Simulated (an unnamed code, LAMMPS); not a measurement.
# Liquid K(F,Br) at 1100 K (94 atoms): cheaper and dearer calculations compared

Aim: see how far forces, energy, pressure and gap of liquid K(F,Br) at 1100 K (94 atoms) move when the settings change, and what each change costs. A setting counts as converged where the r.m.s. difference of forces stays under 1 % of the r.m.s. force.

Method: Kohn-Sham DFT, PBE, PAW (set soft_2), plane waves, in the unnamed code.

**1. Starting point**

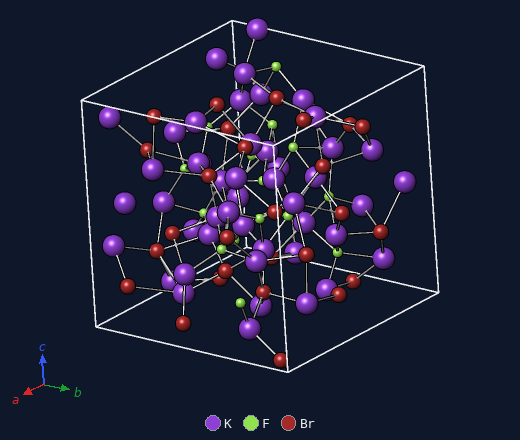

The starting structure, seen from a free direction (potassium purple, fluorine green, bromine red). Bonds to atoms that aren't drawn are left out.

The cell holds 94 atoms: 47 K, 18 F and 29 Br. Cell: a = 15.488 Å, b = 15.488 Å, c = 15.488 Å, α = 90.0°, β = 90.0°, γ = 90.0°. 94 atoms (47 K, 18 F, 29 Br) placed at random at 2.01 g/cm³, melted at 1800 K for 10 ps at fixed volume with the Lennard-Jones and Coulomb ion parameters for SPC/E (Joung and Cheatham, J. Phys. Chem. B 112, 9020 (2008)), full charges. Snapshot at the end of a hold of 20 ps at 1100 K and fixed volume.

What the set-up can't give: The network of bonds at the start is that of the classical potential that made the cell, and needn't be the one that DFT or experiment would give. The ion parameters were fitted for water, not for melts, so the starting structure of this cell may lie well off the real melt's. Only the Γ point is sampled, in a cell whose shortest periodic width is 15 Å.

**2. Making the structure**

A classical potential supplies the starting structure, since it reaches far longer times than DFT.

This step: classical MD, Lennard-Jones and Coulomb ion parameters for SPC/E (Joung and Cheatham, J. Phys. Chem. B 112, 9020 (2008)), full charges (LAMMPS 22 Jul 2025 - Update 4).

in.lmp reads:

```
# melt-quench of K47F18Br29
units metal
atom_style charge
boundary p p p
region box block 0 15.4877 0 15.4877 0 15.4877
create_box 3 box
mass 1 39.0983   # K
mass 2 18.9984   # F
mass 3 79.9040   # Br
create_atoms 1 random 47 495313 NULL overlap 2.2 maxtry 2000
create_atoms 2 random 18 495320 NULL overlap 2.2 maxtry 2000
create_atoms 3 random 29 495327 NULL overlap 2.2 maxtry 2000
pair_style lj/cut/coul/long 9.0
pair_modify mix arithmetic tail yes
pair_coeff 1 1 0.018634 2.8384   # K
pair_coeff 2 2 0.000321 4.0215   # F
pair_coeff 3 3 0.001169 4.9017   # Br
set type 1 charge 1
set type 2 charge -1
set type 3 charge -1
kspace_style pppm 1.0e-4
neigh_modify delay 0 every 1 check yes
thermo_style custom step time temp pe press density
thermo_modify norm yes
timestep 0.002
thermo 100
min_style cg
minimize 1e-4 1e-4 200 2000
reset_timestep 0
velocity all create 1800 495314 mom yes dist gaussian
fix lim all nve/limit 0.05
fix lan all langevin 1800 1800 0.2 495315 zero yes
thermo 500
run 1000 post no
# [... 10 lines left out ...]
compute msd all msd com yes
thermo 2500
fix md all nvt temp 1100 1100 0.2
run 10000 post no
print "== T1100: mean square displacement over the hold $(c_msd[4]:%.2f) A^2"
unfix md
uncompute msd
write_dump all custom T1100.dump id type xs ys zs modify sort id
```

Command:

```
lmp -in in.lmp -log none -nocite
```

Numbers of over 12 decimals in the logs are rounded to 6 here.

Log:

```text
LAMMPS (22 Jul 2025 - Update 4)
Created orthogonal box = (0 0 0) to (15.4877 15.4877 15.4877)
Created 47 atoms
Created 18 atoms
Created 29 atoms
PPPM initialization ...
  G vector (1/distance) = 0.30396698
  grid = 10 10 10
  estimated relative force accuracy = 8.4189984e-05
   Step          Time           Temp          PotEng         Press         Density
         0   0              0              1.7833685      485888.8       2.0099838
       100   0.2            0             -3.6652954     -7468.359       2.0099838
       124   0.248          0             -3.6855917     -7959.4071      2.0099838
Minimization stats:
  Stopping criterion = energy tolerance
  Energy initial, next-to-last, final =
      1.78336852287606  -3.68522808221597  -3.68559166257245
  Force two-norm initial, final = 623.72166 0.43393182
  Iterations, force evaluations = 124 159
   Step          Time           Temp          PotEng         Press         Density
         0   0              1800          -3.6855917     -1738.1463      2.0099838
       500   1              1454.4212     -3.4441341      7917.6938      2.0099838
      1000   2              1692.9138     -3.4080935      11439.186      2.0099838
   Step          Time           Temp          PotEng         Press         Density
      1000   2              1692.9138     -3.4080935      11439.186      2.0099838
      1666   3.332          1848.7118     -3.465547       11828.229      2.0099838
      2499   4.998          1819.4021     -3.4221024      15129.815      2.0099838
      3332   6.664          1522.1288     -3.4712822      7553.8534      2.0099838
      4165   8.33           2013.7708     -3.4465865      7754.1526      2.0099838
      4998   9.996          1777.7763     -3.4335203      14306.064      2.0099838
[... 2 lines left out ...]
   Step          Time           Temp          PotEng         Press         Density
[... 5 lines left out ...]
   Step          Time           Temp          PotEng         Press         Density
[... 2 lines left out ...]
     12500   25             1144.4562     -3.5314957      6373.5076      2.0099838
     15000   30             999.04525     -3.5517794      2707.4729      2.0099838
     17500   35             1001.6531     -3.5390317      6000.7824      2.0099838
     18500   37             1079.2124     -3.5361072      3335.9765      2.0099838
== T1100: mean square displacement over the hold 34.90 A^2
```

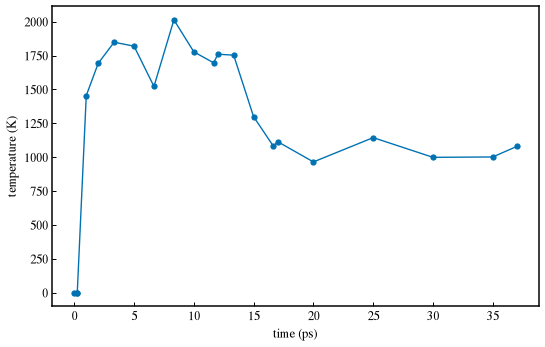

Temperature against time.

**3. Plane-wave single point**

This run is the reference for what follows, at a cutoff of 420 eV.

input.yaml reads:

```yaml
crystal:
  lattice:
    - [15.4877, 0.0, 0.0]
    - [0.0, 15.4877, 0.0]
    - [0.0, 0.0, 15.4877]
  atoms:
    - { symbol: K, position: [0.16796, 0.395, 0.11346] }
    - { symbol: K, position: [0.84986, 0.47413, 0.9458] }
    - { symbol: K, position: [0.18844, 0.29695, 0.5479] }
    - { symbol: K, position: [0.63636, 0.78968, 0.57637] }
    - { symbol: K, position: [0.36372, 0.77707, 0.33874] }
    - { symbol: K, position: [0.0664, 0.91323, 0.4944] }
    - { symbol: K, position: [0.26293, 0.12245, 0.94877] }
    - { symbol: K, position: [0.60696, 0.27349, 0.63796] }
    - { symbol: K, position: [0.57812, 0.53345, 0.76578] }
    - { symbol: K, position: [0.12206, 0.07317, 0.27846] }
    - { symbol: K, position: [0.32003, 0.67374, 0.06075] }
    - { symbol: K, position: [0.36903, 0.03119, 0.21045] }
    - { symbol: K, position: [0.41531, 0.39118, 0.99015] }
    - { symbol: K, position: [0.97522, 0.7722, 0.80329] }
    - { symbol: K, position: [0.29464, 0.02701, 0.47621] }
    - { symbol: K, position: [0.74723, 0.26735, 0.11418] }
    - { symbol: K, position: [0.90213, 0.40785, 0.28013] }
    - { symbol: K, position: [0.54639, 0.02699, 0.39619] }
    - { symbol: K, position: [0.91776, 0.74533, 0.11231] }
    - { symbol: K, position: [0.22981, 0.3175, 0.81984] }
    - { symbol: K, position: [0.25262, 0.5579, 0.85001] }
    - { symbol: K, position: [0.0293, 0.22025, 0.40348] }
    - { symbol: K, position: [0.89096, 0.10493, 0.52883] }
    - { symbol: K, position: [0.41487, 0.23193, 0.48329] }
    - { symbol: K, position: [0.6023, 0.58533, 0.31829] }
    - { symbol: K, position: [0.4016, 0.4977, 0.54226] }
    - { symbol: K, position: [0.83445, 0.00728, 0.86685] }
    - { symbol: K, position: [0.81524, 0.71827, 0.36849] }
    - { symbol: K, position: [0.28265, 0.54722, 0.31706] }
    - { symbol: K, position: [0.3112, 0.24657, 0.25542] }
    - { symbol: K, position: [0.906, 0.27623, 0.71663] }
    - { symbol: K, position: [0.17251, 0.63056, 0.6253] }
    - { symbol: K, position: [0.39687, 0.71562, 0.59277] }
    - { symbol: K, position: [0.72061, 0.89312, 0.18422] }
    - { symbol: K, position: [0.10893, 0.71596, 0.36596] }
    - { symbol: K, position: [0.11705, 0.81707, 0.15597] }
    - { symbol: K, position: [0.4848, 0.0582, 0.69014] }
    - { symbol: K, position: [0.69747, 0.43068, 0.46566] }
    - { symbol: K, position: [0.29415, 0.93932, 0.72106] }
    - { symbol: K, position: [0.00999, 0.13884, 0.9924] }
    - { symbol: K, position: [0.51133, 0.82784, 0.92152] }
    - { symbol: K, position: [0.61687, 0.5642, 0.07181] }
    - { symbol: K, position: [0.82665, 0.5974, 0.56483] }
    - { symbol: K, position: [0.55093, 0.261, 0.30231] }
    - { symbol: K, position: [0.09544, 0.09662, 0.7013] }
    - { symbol: K, position: [0.54344, 0.04243, 0.04893] }
    - { symbol: K, position: [0.86864, 0.01293, 0.3137] }
    - { symbol: F, position: [0.47244, 0.61948, 0.4285] }
    - { symbol: F, position: [0.32227, 0.3752, 0.48205] }
    - { symbol: F, position: [0.246, 0.17104, 0.40528] }
    - { symbol: F, position: [0.34708, 0.5666, 0.67637] }
    - { symbol: F, position: [0.20431, 0.00267, 0.60223] }
    - { symbol: F, position: [0.03693, 0.2084, 0.59469] }
    - { symbol: F, position: [0.42109, 0.13389, 0.32512] }
    - { symbol: F, position: [0.00767, 0.06511, 0.42182] }
    - { symbol: F, position: [0.67318, 0.63376, 0.4902] }
    - { symbol: F, position: [0.14538, 0.16844, 0.86459] }
    - { symbol: F, position: [0.2589, 0.6926, 0.20727] }
    - { symbol: F, position: [0.54286, 0.35995, 0.43649] }
    - { symbol: F, position: [0.81708, 0.54129, 0.38624] }
    - { symbol: F, position: [0.22654, 0.1255, 0.13593] }
    - { symbol: F, position: [0.25212, 0.42486, 0.97085] }
    - { symbol: F, position: [0.52602, 0.13369, 0.55791] }
    - { symbol: F, position: [0.24613, 0.6555, 0.44137] }
    - { symbol: F, position: [0.98803, 0.76323, 0.25475] }
    - { symbol: Br, position: [0.48227, 0.86942, 0.13421] }
    - { symbol: Br, position: [0.70699, 0.8969, 0.39556] }
    - { symbol: Br, position: [0.64997, 0.41691, 0.20794] }
    - { symbol: Br, position: [0.20236, 0.75542, 0.76395] }
    - { symbol: Br, position: [0.09718, 0.45576, 0.72122] }
    - { symbol: Br, position: [0.37016, 0.43362, 0.17251] }
    - { symbol: Br, position: [0.21868, 0.89504, 0.32408] }
    - { symbol: Br, position: [0.42192, 0.19737, 0.05073] }
    - { symbol: Br, position: [0.14258, 0.36591, 0.3309] }
    - { symbol: Br, position: [0.75165, 0.12869, 0.71869] }
    - { symbol: Br, position: [0.96407, 0.95585, 0.68612] }
    - { symbol: Br, position: [0.79636, 0.26909, 0.39501] }
    - { symbol: Br, position: [0.68075, 0.90493, 0.98152] }
    [... 10 atom lines left out ...]
    - { symbol: Br, position: [0.67789, 0.08267, 0.23871] }
    - { symbol: Br, position: [0.41242, 0.99425, 0.87628] }
    - { symbol: Br, position: [0.63956, 0.41908, 0.9376] }
    - { symbol: Br, position: [0.94917, 0.92608, 0.0207] }
    - { symbol: Br, position: [0.95018, 0.1412, 0.19002] }
    - { symbol: Br, position: [0.11996, 0.65086, 0.02244] }
kpoints:
  mp_grid: { grid: [1, 1, 1] }
hamiltonian:
  xc: pbe
scf:
  occupations: { method: fixed }
output:
  forces: true
  stress: true
  populations: intrinsic
  dos:
    method: { smearing: { sigma: 0.08 } }
    de: 0.1
    projected: { site_lists: { Br: [Br], F: [F], K: [K] } }
  eigenvalues: true
  write_density: true
  write_potential: true
  volumetric_format: npy
```

Command:

```
dft run input.yaml --threads 8 --pin off --max-ram 15872MiB --backend cpu --events-out ev --progress --plain --runs-dir out
```

Log:

```text
Engine: dft, aarch64-unknown-linux-gnu
Pseudopotentials: kind: paw
Pseudopotential: K, paw, valence charge 9, recommended cutoff 420 eV (normal), K.paw
Pseudopotential: F, paw, valence charge 7, recommended cutoff 420 eV (normal), F.paw
Pseudopotential: Br, paw, valence charge 7, recommended cutoff 420 eV (normal), Br.paw
[... 5 lines on functional and potentials left out ...]
Crystal: 94 atoms, lattice volume = 3715.017 Å³
Basis set: ecut = 420 eV, 72599 PW (Γ), exchange–correlation on 216×216×216 points (8 copies of the dense FFT grid, shifted against one another)
Bands: 470, of which v1, the nominal top of the filled ones, is band 376 counted from 1 (375 counted from 0)
Symmetry: 1 space group operations
Space group: P1 (ITA 1), of the structure as read, at distance tolerance 1.5e-4 Å
k-points: 1
[... 7 lines on functional and potentials left out ...]
Initial density: superposition of atomic densities (neutral atoms: chi_scale 0, normalization atom), corrected by the library's trained network
Initial wavefunctions: pseudopotential atomic-orbital guess
Functional: x = pbe(κ = 0.804, μ = 0.219515), c = pbe(β = 0.066725)
SCF iter   1: F=—  HF=-167668.870312 eV  |F-HF|=—  |Δ(HF+E_count)|=         —  Δρ=1.01e-3  dr2=1.44e-1  ethr=1.77e-3  ⟨swp⟩=5.0  Hψ=1480  notcnv=0  defer=92
preconditioner: auto → Resta (q_TF=auto, 2.091 Å⁻¹)  ε∞=2.3  [insulator: Δε(μ)=2.767 eV  Ē_g=13.208 eV  n_scr=586 (ndim 8)  ℏωp=15.2 eV  f_vac=0.263  ε∞_Penn≈2.3]
SCF iter   2: F=—  HF=-167668.842830 eV  |F-HF|=—  |Δ(HF+E_count)|=   2.75e-2  Δρ=5.53e-4  dr2=3.14e-2  ethr=1.91e-5  ⟨swp⟩=3.0  Hψ=859  notcnv=0  defer=92
SCF iter   3: F=—  HF=-167668.837005 eV  |F-HF|=—  |Δ(HF+E_count)|=   5.83e-3  Δρ=4.79e-4  dr2=1.06e-2  ethr=4.18e-6  ⟨swp⟩=3.0  Hψ=710  notcnv=0  defer=92
SCF iter   4: F=—  HF=-167668.834832 eV  |F-HF|=—  |Δ(HF+E_count)|=   2.17e-3  Δρ=1.98e-4  dr2=1.73e-3  ethr=1.41e-6  ⟨swp⟩=2.0  Hψ=714  notcnv=0  defer=92
SCF iter   5: F=—  HF=-167668.834603 eV  |F-HF|=—  |Δ(HF+E_count)|=   2.29e-4  Δρ=4.70e-5  dr2=1.25e-4  ethr=2.31e-7  ⟨swp⟩=2.0  Hψ=703  notcnv=0  defer=92
SCF iter   6: F=—  HF=-167668.834650 eV  |F-HF|=—  |Δ(HF+E_count)|=   4.64e-5  Δρ=3.34e-5  dr2=3.15e-5  ethr=1.66e-8  ⟨swp⟩=2.0  Hψ=713  notcnv=0  defer=92
SCF iter   7: F=—  HF=-167668.838843 eV  |F-HF|=—  |Δ(HF+E_count)|=   4.19e-3  Δρ=1.46e-5  dr2=5.91e-6  ethr=4.19e-9  ⟨swp⟩=2.0  Hψ=836  notcnv=0  defer=88
SCF iter   8: F=—  HF=-167668.838843 eV  |F-HF|=—  |Δ(HF+E_count)|=   5.38e-7  Δρ=2.96e-6  dr2=3.61e-7  ethr=7.86e-10  ⟨swp⟩=3.0  Hψ=712  notcnv=0  defer=88
SCF iter   9: F=—  HF=-167668.838844 eV  |F-HF|=—  |Δ(HF+E_count)|=   4.86e-7  Δρ=2.36e-6  dr2=1.40e-7  ethr=1.33e-11  ⟨swp⟩=25.0  Hψ=5204  notcnv=0
SCF iter  10: F=-167668.838844 eV  HF=-167668.838844 eV  |F-HF|=5.24e-9  |Δ(HF+E_count)|=   1.46e-8  Δρ=4.11e-7  dr2=5.94e-9  ethr=1.33e-11  ⟨swp⟩=8.0  Hψ=2577  notcnv=0
SCF 1 converged in 10 iterations: F = -167668.838844 eV  dr2 = 5.94e-9
  greatest PAW one-centre occupation: 0.987 electrons in one spin orbital (limit 2), on the K atom at site 41 (counted from 0), in its partial waves of l = 0
WARN: The input density's exchange-correlation potential varies sharply where the density is thin. Do not read a vacuum level from v_tot or v_xc, or from such a field of the output density. On a cell that repeats whose density bears no net charge and no dipole along the vacuum's axis use v_es (v_loc + v_h of the components); [...]
SCF converged after 10 iterations
Free energy (F): -167668.838844 eV
Harris-Foulkes:  -167668.838844 eV  (|F-HF|=5.24e-9)
Internal energy: -167668.838844 eV  (E = F + TS)
E sigma→0 (E₀):  -167668.838844 eV
Fermi energy:    0.737336 eV
--- Per-component energies (eV) ---
  E_band       = -7665.220389
  E_kinetic    = 19528.501924
  E_local      = -64035.508712  (includes V_loc(G=0)·N_el)
  E_nonlocal   = 3945.061701
  E_hartree    = 24197.657313
  E_xc         = -15490.073911
  E_vxc        = -12630.116387  (∫ρ·V_xc dr)
  E_paw        = -105497.082176  (= ΣΔE_a)
  E_vpaw       = -2868.510403  (= ΣTr[D̂ρ^β])
  E_aug_tail   = 0.036746  (compensation charges beyond the density's cutoff)
  E_ewald      = -30317.431729
  E_smearing   = -0.000000  (= −TS)
  E_closure    = -0.000000  (closes the sum)
  Σ components = -167668.838844   (vs F -167668.838844, Δ=0.00e0)
--- Forces (eV/Å), atoms counted from 1 ---
  atom   1  K      0.38894168     0.14343044    -0.21821482
  atom   2  K      0.03097035     0.17131946    -0.09311201
  atom   3  K      0.28566811     0.19912696    -0.28353453
  atom   4  K      0.26046370    -0.30773151    -0.72542481
  atom   5  K      0.33077496    -1.18683327    -0.28781645
  atom   6  K      0.12586872     0.34408029     0.44647032
  atom   7  K      0.40036707    -0.26365725     0.71261535
  atom   8  K     -0.04799919    -0.50845317    -0.25346018
  atom   9  K      0.20304781     0.05156516     0.40369541
  atom  10  K      0.40272141     0.34545795    -0.24684418
  atom  11  K     -0.19922861    -0.06926960     0.42439746
  atom  12  K     -0.33414836     0.19507800    -0.25641026
  atom  13  K      0.12106799     0.07011935    -0.10796667
  atom  14  K      0.14651574    -0.05970113     0.07873820
[...]
atom  93  Br     0.07211562     0.21141491     0.03667803
  atom  94  Br    -0.08298015     0.38564844    -0.19490073
  max |Σ_I F_I| component: 2.01e-5 eV/Å
--- Stress (GPa, compression-positive) ---
       -0.416198      -0.063982       0.099858
       -0.063982      -0.235252       0.226372
        0.099858       0.226372      -0.668323
  P = ⅓ Tr σ = -0.4399 GPa (-4.399 kbar)
--- Band table (eV) ---
  k-point 0: bands = ["-29.4337", "-29.3879", "-29.2822", "-29.1366", [... 454 levels ...], "7.1615", "7.1887", "7.2012", "7.2174", "7.2402", "7.2707", "7.2767", "7.2868", "7.3218", "7.3314", "7.3558", "7.3704"]
--- intrinsic populations: 94 sites ---
  site symbol       q [e]
     0      K      8.2078
     1      K      8.2310
     2      K      8.1793
[...]
93     Br      7.7567
  spilling = -0.000000 (of n_electrons = 752.000000)
```

Wall time 82 s (8 threads of Arm Neoverse N1, shared host); peak memory 4.7 GiB; 10 min of CPU time.

Reading the cycles: dr2 is the Hartree energy of the density residual (eV), the measure of convergence; HF is the Harris–Foulkes estimate of the energy, which meets the free energy F at convergence.

The program notes that the exchange-correlation potential is rough where the density is thin.

Numbers from this run:

| Quantity | Value |
| --- | --- |
| free energy | -167668.8388 eV |
| free energy per atom | -1783.7111 eV/atom |
| SCF cycles | 10 |
| pressure | -0.4399 GPa |
| r.m.s. force component | 0.2977 eV/Å |
| longest force | 1.265 eV/Å |
| Fermi energy | 0.7373 eV |
| gap (highest filled to lowest empty level) | 2.627 eV |

The r.m.s. force component of 0.30 eV/Å and the pressure of -0.44 GPa set the scale for the differences below.

(Continued in part 2 of 4.)

[Logs are printed without paths, hosts, clocks, repeated set-up lines and the standing remarks that a program may print on its own settings, such as how far it seeks lower states.]

[Hosts, paths, dates, database ids (printed as entryN), source tags and the programs' standing remarks are cut or masked in the printed files.]
